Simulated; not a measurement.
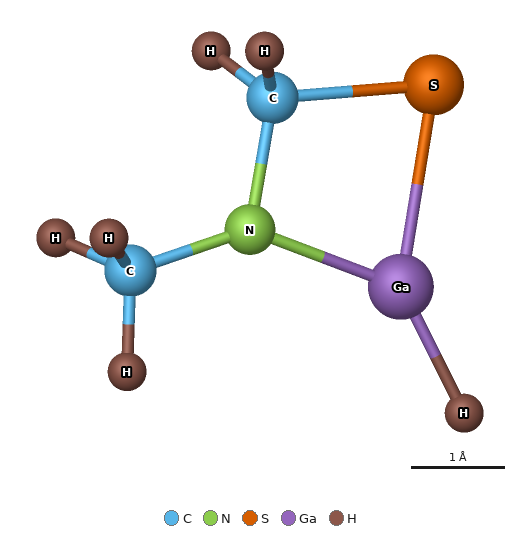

Figure 1. The input geometry (ball-and-stick view, seen at a tilt). Sticks mark near contacts.

Molecular dynamics of C2H6GaNS (part 1 of 2)

- system: C2H6GaNS, SMILES C[N]1C[S][GaH]1
- method: RKS BLYP-d3bj/6-31G*

The geometry comes from this level: PBE0-D4/def2-TZVP.

**The input**
```yaml
crystal:
  periodic: [false, false, false]
  atoms:
    - {symbol: C, position_ang: [-1.117723, -0.199789, 0.937071]}
    - {symbol: N, position_ang: [-0.134715, -0.093572, -0.098627]}
    - {symbol: C, position_ang: [1.109050, 0.572220, 0.206511]}
    - {symbol: S, position_ang: [2.072829, 0.494909, -1.359509]}
    - {symbol: Ga, position_ang: [0.175814, -0.527565, -1.845951]}
    - {symbol: H, position_ang: [-0.742935, -0.759901, 1.805669]}
    - {symbol: H, position_ang: [-1.445551, 0.785811, 1.297306]}
    - {symbol: H, position_ang: [-1.998998, -0.723589, 0.562403]}
    - {symbol: H, position_ang: [0.971733, 1.624264, 0.488085]}
    - {symbol: H, position_ang: [1.678170, 0.070147, 0.999580]}
    - {symbol: H, position_ang: [-0.567684, -1.242935, -2.992539]}
basis:
  gaussian: {orbitals: "6-31G*"}
hamiltonian: {xc: {name: BLYP}, dispersion: d3bj}
md: {timestep: 0.5 fs, n_steps: 20, ensemble: nvt_nose_hoover, temperature: 1000, initial_velocities: maxwell_boltzmann, seed: 99}
```

Machine: 4 threads of Arm Neoverse V2, 23 GiB of memory available, shared host.

Launch command:
```bash
dft run in.yaml --threads 4 --pin off --events-out ev --progress --plain --max-ram 10444MiB
```

**Output**
```
Functional definition: BLYP
  name "BLYP"
  cite "Becke, Phys. Rev. A 38, 3098 (1988) doi:10.1103/PhysRevA.38.3098"
  cite "Lee, Yang & Parr, Phys. Rev. B 37, 785 (1988) doi:10.1103/PhysRevB.37.785"
  parameter beta = 0.0042
  parameter a = 0.04918
  parameter b = 0.132
  parameter c = 0.2533
  parameter d = 0.349
  exchange = b88_x(beta = beta)
  correlation = lyp_c(a = a, b = b, c = c, d = d)
1380 factors; their error is unknown
mean field evaluation 1: about -66854.9506 eV, gradient 7.6e1 eV
mean field evaluation 2: about -66763.9229 eV, gradient 1.9e2 eV
mean field evaluation 4: about -66866.8368 eV, gradient 2.0e1 eV
mean field evaluation 8: about -66867.6265 eV, gradient 1.7e-1 eV
mean field evaluation 16: about -66867.5579 eV, gradient 4.7e-4 eV
mean field -66867.55794707 eV, -2457.3374300960 hartree, gradient 1.7e-5 eV, S^2 0.000000; 0 other end points of the search recorded, 0 dependent functions left out
the calculation of the forces begins
reference -66867.55829711 eV, -2457.3374429598 hartree; 36, 36 occupied and 75, 75 virtual orbitals, 1380 factors
md step     0: t =     0.00 fs  T =  1000.0 K  F+E_penalty+E_count = -66868.14027864 eV  E_kin = 1.163340 eV  conserved = -66866.97693865 eV  (32 SCF iters)
these checks for a lower state are left out or cut short: starts, cluster_reference, orbital_swaps, neighbouring_geometries, increment
1380 factors; their error is unknown
mean field -66867.52464799 eV, -2457.3362063777 hartree, gradient 9.4e-6 eV, S^2 0.000000; 0 other end points of the search recorded, 0 dependent functions left out
[... from here on the field's lines of each further geometry are left out, up to the last ...]
md step     1: t =     0.50 fs  T =   972.5 K  F+E_penalty+E_count = -66868.10802264 eV  E_kin = 1.131367 eV  conserved = -66866.97665576 eV  (33 SCF iters, 3 dispersion substeps)
md step     2: t =     1.00 fs  T =   910.2 K  F+E_penalty+E_count = -66868.03459502 eV  E_kin = 1.058887 eV  conserved = -66866.97571004 eV  (33 SCF iters, 3 dispersion substeps)
md step     3: t =     1.50 fs  T =   826.2 K  F+E_penalty+E_count = -66867.93548519 eV  E_kin = 0.961098 eV  conserved = -66866.97439560 eV  (33 SCF iters, 3 dispersion substeps)
md step     4: t =     2.00 fs  T =   737.7 K  F+E_penalty+E_count = -66867.83144869 eV  E_kin = 0.858194 eV  conserved = -66866.97327642 eV  (33 SCF iters, 3 dispersion substeps)
md step     5: t =     2.50 fs  T =   659.5 K  F+E_penalty+E_count = -66867.73998338 eV  E_kin = 0.767181 eV  conserved = -66866.97284753 eV  (33 SCF iters, 3 dispersion substeps)
md step     6: t =     3.00 fs  T =   597.4 K  F+E_penalty+E_count = -66867.66801644 eV  E_kin = 0.694939 eV  conserved = -66866.97315509 eV  (33 SCF iters, 3 dispersion substeps)
md step     7: t =     3.50 fs  T =   548.0 K  F+E_penalty+E_count = -66867.61115314 eV  E_kin = 0.637488 eV  conserved = -66866.97378631 eV  (33 SCF iters, 3 dispersion substeps)
md step     8: t =     4.00 fs  T =   503.4 K  F+E_penalty+E_count = -66867.55965556 eV  E_kin = 0.585592 eV  conserved = -66866.97423771 eV  (33 SCF iters, 3 dispersion substeps)
md step     9: t =     4.50 fs  T =   457.3 K  F+E_penalty+E_count = -66867.50598891 eV  E_kin = 0.531969 eV  conserved = -66866.97425671 eV  (33 SCF iters, 3 dispersion substeps)
md step    10: t =     5.00 fs  T =   408.6 K  F+E_penalty+E_count = -66867.44893055 eV  E_kin = 0.475347 eV  conserved = -66866.97389063 eV  (33 SCF iters, 3 dispersion substeps)
md step    11: t =     5.50 fs  T =   361.3 K  F+E_penalty+E_count = -66867.39324798 eV  E_kin = 0.420295 eV  conserved = -66866.97333582 eV  (33 SCF iters, 3 dispersion substeps)
md step    12: t =     6.00 fs  T =   322.0 K  F+E_penalty+E_count = -66867.34693959 eV  E_kin = 0.374616 eV  conserved = -66866.97278653 eV  (33 SCF iters, 3 dispersion substeps)
md step    13: t =     6.50 fs  T =   297.8 K  F+E_penalty+E_count = -66867.31829272 eV  E_kin = 0.346477 eV  conserved = -66866.97236340 eV  (33 SCF iters, 3 dispersion substeps)
md step    14: t =     7.00 fs  T =   294.4 K  F+E_penalty+E_count = -66867.31391334 eV  E_kin = 0.342439 eV  conserved = -66866.97211467 eV  (33 SCF iters, 3 dispersion substeps)
md step    15: t =     7.50 fs  T =   315.0 K  F+E_penalty+E_count = -66867.33781181 eV  E_kin = 0.366510 eV  conserved = -66866.97205059 eV  (34 SCF iters, 3 dispersion substeps)
md step    16: t =     8.00 fs  T =   360.8 K  F+E_penalty+E_count = -66867.39108549 eV  E_kin = 0.419787 eV  conserved = -66866.97218134 eV  (33 SCF iters, 3 dispersion substeps)
md step    17: t =     8.50 fs  T =   430.0 K  F+E_penalty+E_count = -66867.47166071 eV  E_kin = 0.500179 eV  conserved = -66866.97253585 eV  (33 SCF iters, 3 dispersion substeps)
md step    18: t =     9.00 fs  T =   517.4 K  F+E_penalty+E_count = -66867.57383002 eV  E_kin = 0.601958 eV  conserved = -66866.97314719 eV  (33 SCF iters, 3 dispersion substeps)
md step    19: t =     9.50 fs  T =   614.9 K  F+E_penalty+E_count = -66867.68780516 eV  E_kin = 0.715349 eV  conserved = -66866.97401077 eV  (32 SCF iters, 3 dispersion substeps)
the calculation of the forces begins
reference -66867.21903016 eV, -2457.3249751294 hartree; 36, 36 occupied and 75, 75 virtual orbitals, 1380 factors
1380 factors; their error is unknown
mean field evaluation 192: about -66867.2803 eV, gradient 1.9e0 eV
mean field -66867.21867958 eV, -2457.3249622457 hartree, gradient 2.7e-5 eV, S^2 0.000000; 1 other end points of the search recorded, 0 dependent functions left out
the calculation of the forces begins
reference -66867.21903016 eV, -2457.3249751294 hartree; 36, 36 occupied and 75, 75 virtual orbitals, 1380 factors
md step    20: t =    10.00 fs  T =   710.7 K  F+E_penalty+E_count = -66867.79992820 eV  E_kin = 0.826791 eV  conserved = -66866.97503434 eV  (33 SCF iters, 3 dispersion substeps)
```

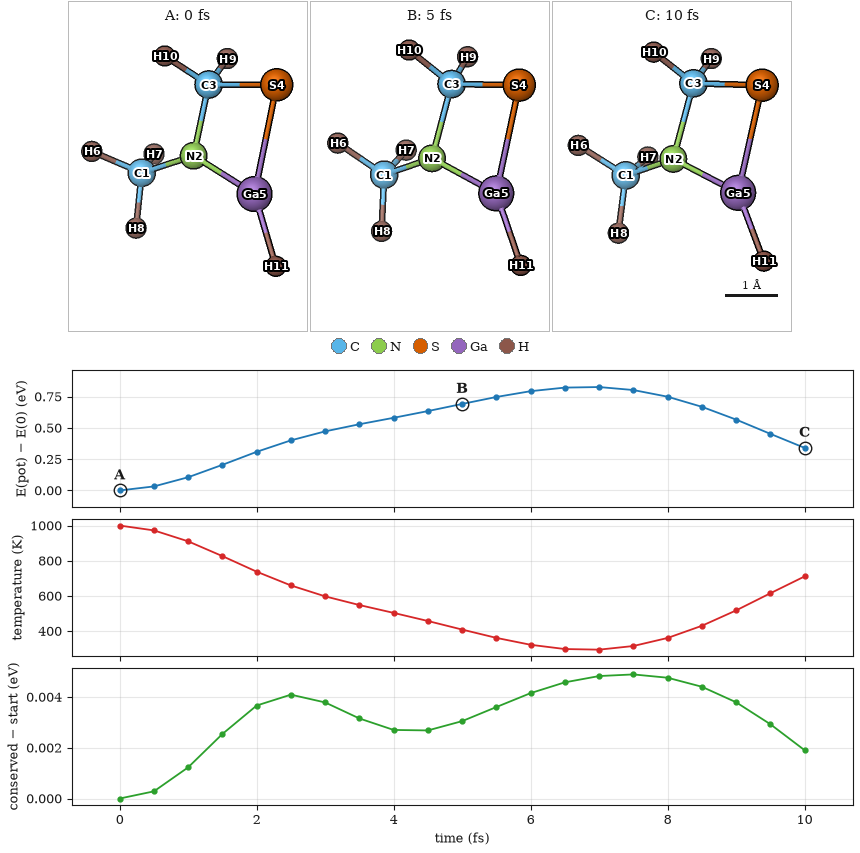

Figure 2. Frames of the molecular dynamics (ball-and-stick, seen at a tilt) above the curves, on which the letters mark them. The trajectory kept here has 21 frames over 10 fs. The temperature starts at 1000 K, ranges from 294 to 1000 K and averages 421 K over the second half. The potential energy ends 0.340 eV above its first value. The conserved quantity stays within 0.0049 eV. After an unweighted best fit of the last frame on the first, the root-mean-square displacement is 0.10 Å.

```
Total energy: -66867.80027878 eV, -2457.3463356224 hartree
Atom 0 at    -1.164438    -0.221698     0.906372 Å, force    -1.345962     0.321196     0.700402 eV/Å
Atom 1 at    -0.178469    -0.189705    -0.074290 Å, force     3.141174     0.684660    -0.831355 eV/Å
Atom 2 at     1.121666     0.597249     0.198364 Å, force    -1.466961     0.607435    -0.329828 eV/Å
Atom 3 at     2.098668     0.478593    -1.405072 Å, force     0.404870     0.544317     0.110613 eV/Å
Atom 4 at     0.175824    -0.504382    -1.818473 Å, force    -0.411650    -0.917322    -1.679762 eV/Å
Atom 5 at    -0.727074    -0.594684     1.858057 Å, force    -0.542514    -0.335948     0.054758 eV/Å
Atom 6 at    -1.448800     0.838633     1.084424 Å, force    -0.724283    -0.175188     0.402263 eV/Å
Atom 7 at    -2.045862    -0.832423     0.515542 Å, force     0.760409     0.599066     0.832478 eV/Å
Atom 8 at     0.921659     1.669517     0.501503 Å, force    -0.012922    -0.668873    -0.416154 eV/Å
Atom 9 at     1.748032     0.165441     0.950095 Å, force     0.350736    -0.719873     0.975946 eV/Å
Atom 10 at    -0.361417    -1.278623    -3.075900 Å, force    -0.152899     0.060530     0.180637 eV/Å
Dipole moment:    -0.394379    -0.040549     0.281510 e Å
```

**Trajectory as extended XYZ (Å, eV, eV/Å), 21 frames, from step=0 to step=20**
```
11
Properties=species:S:1:pos:R:3:forces:R:3 step=0 time_fs=0.0 energy=-66868.14028 temperature=1000.0
C    -1.1177   -0.1998    0.9371   -0.3024  -0.0621   0.2289
N    -0.1347   -0.0936   -0.0986   -0.2745  -0.0782   0.1412
C     1.1091    0.5722    0.2065    0.1847   0.2420   0.4800
S     2.0728    0.4949   -1.3595    1.0578   0.2846  -0.5965
Ga    0.1758   -0.5276   -1.8460   -0.3494  -0.4229  -0.8023
H    -0.7429   -0.7599    1.8057    0.1186  -0.1724   0.2894
H    -1.4456    0.7858    1.2973   -0.1036   0.3167   0.1285
H    -1.9990   -0.7236    0.5624   -0.2743  -0.1665  -0.1270
H     0.9717    1.6243    0.4881   -0.0651   0.3100   0.1313
H     1.6782    0.0701    0.9996    0.1399  -0.1408   0.2796
H    -0.5677   -1.2429   -2.9925   -0.1318  -0.1103  -0.1531
11
Properties=species:S:1:pos:R:3:forces:R:3 step=1 time_fs=0.5 energy=-66868.10802 temperature=972.5
C    -1.1203   -0.2035    0.9322    0.2993   0.4792   0.5766
N    -0.1422   -0.0988   -0.0937    0.3865   0.0115  -0.2896
C     1.1097    0.5749    0.2040    0.2574  -0.3491   0.6601
S     2.0736    0.4938   -1.3615    1.0114   0.3004  -0.5767
Ga    0.1760   -0.5262   -1.8442   -0.4103  -0.4727  -0.8304
H    -0.7278   -0.7414    1.8030    0.0347  -0.2894   0.3977
H    -1.4245    0.7942    1.2767   -0.2813   0.2985   0.2072
H    -1.9763   -0.7192    0.5527   -0.9609  -0.5365  -0.2612
H     0.9758    1.6135    0.4909   -0.1588   0.6904   0.1711
H     1.6941    0.0775    1.0046   -0.0800  -0.0627   0.0303
H    -0.5576   -1.2474   -3.0020   -0.0980  -0.0697  -0.0851
11
Properties=species:S:1:pos:R:3:forces:R:3 step=2 time_fs=1.0 energy=-66868.03460 temperature=910.2
C    -1.1228   -0.2071    0.9273    0.8800   1.0373   0.9993
N    -0.1496   -0.1041   -0.0889    1.0521   0.0952  -0.7385
C     1.1104    0.5774    0.2015    0.3262  -0.8889   0.8250
S     2.0744    0.4927   -1.3635    0.9636   0.3163  -0.5535
Ga    0.1762   -0.5248   -1.8425   -0.4708  -0.5251  -0.8630
H    -0.7126   -0.7236    1.8012   -0.0679  -0.3812   0.4665
H    -1.4042    0.8034    1.2567   -0.4498   0.2393   0.2724
H    -1.9559   -0.7160    0.5424   -1.6344  -0.9046  -0.4028
H     0.9796    1.6044    0.4941   -0.2455   1.0343   0.2082
H     1.7098    0.0846    1.0096   -0.2896   0.0044  -0.1999
H    -0.5478   -1.2519   -3.0117   -0.0640  -0.0270  -0.0137
11
Properties=species:S:1:pos:R:3:forces:R:3 step=3 time_fs=1.5 energy=-66867.93548 temperature=826.2
C    -1.1251   -0.2104    0.9227    1.3454   1.5462   1.4477
N    -0.1569   -0.1094   -0.0842    1.7103   0.1710  -1.1953
C     1.1112    0.5798    0.1993    0.3775  -1.3251   0.9732
S     2.0753    0.4917   -1.3656    0.9150   0.3321  -0.5272
Ga    0.1764   -0.5234   -1.8409   -0.5288  -0.5786  -0.8993
H    -0.6975   -0.7066    1.8005   -0.1895  -0.4474   0.4925
H    -1.3849    0.8131    1.2372   -0.6083   0.1436   0.3262
H    -1.9394   -0.7150    0.5312   -2.1934  -1.2102  -0.5093
H     0.9827    1.5978    0.4978   -0.3192   1.2983   0.2304
H     1.7248    0.0918    1.0142   -0.4777   0.0539  -0.3976
H    -0.5382   -1.2566   -3.0215   -0.0313   0.0162   0.0586
11
Properties=species:S:1:pos:R:3:forces:R:3 step=4 time_fs=2.0 energy=-66867.83145 temperature=737.7
C    -1.1272   -0.2135    0.9184    1.5973   1.9335   1.8565
N    -0.1639   -0.1146   -0.0797    2.3477   0.2369  -1.6489
C     1.1120    0.5820    0.1972    0.4012  -1.6150   1.1094
S     2.0763    0.4907   -1.3677    0.8665   0.3474  -0.4986
Ga    0.1765   -0.5221   -1.8392   -0.5825  -0.6320  -0.9384
H    -0.6829   -0.6908    1.8011   -0.3270  -0.4903   0.4785
H    -1.3671    0.8231    1.2186   -0.7560   0.0211   0.3717
H    -1.9282   -0.7170    0.5187   -2.5342  -1.3879  -0.5309
H     0.9851    1.5942    0.5020   -0.3746   1.4448   0.2258
H     1.7386    0.0991    1.0178   -0.6370   0.0831  -0.5547
H    -0.5286   -1.2612   -3.0311   -0.0015   0.0584   0.1295
11
Properties=species:S:1:pos:R:3:forces:R:3 step=5 time_fs=2.5 energy=-66867.73998 temperature=659.5
C    -1.1289   -0.2162    0.9145    1.5730   2.1462   2.1674
N    -0.1704   -0.1198   -0.0755    2.9505   0.2915  -2.0868
C     1.1129    0.5838    0.1954    0.3921  -1.7346   1.2385
S     2.0773    0.4897   -1.3699    0.8187   0.3623  -0.4682
Ga    0.1767   -0.5207   -1.8376   -0.6304  -0.6841  -0.9795
H    -0.6691   -0.6761    1.8027   -0.4746  -0.5141   0.4314
H    -1.3511    0.8332    1.2008   -0.8917  -0.1162   0.4120
H    -1.9230   -0.7222    0.5049   -2.5901  -1.3927  -0.4300
H     0.9866    1.5942    0.5068   -0.4085   1.4517   0.1860
H     1.7510    0.1066    1.0201   -0.7636   0.0916  -0.6680
H    -0.5190   -1.2657   -3.0403    0.0246   0.0984   0.1971
```

Timing: the run behind this (11 atoms in its input) took 27 s of wall time on 4 threads of Arm Neoverse V2. The machine was shared, and the program was a development build.
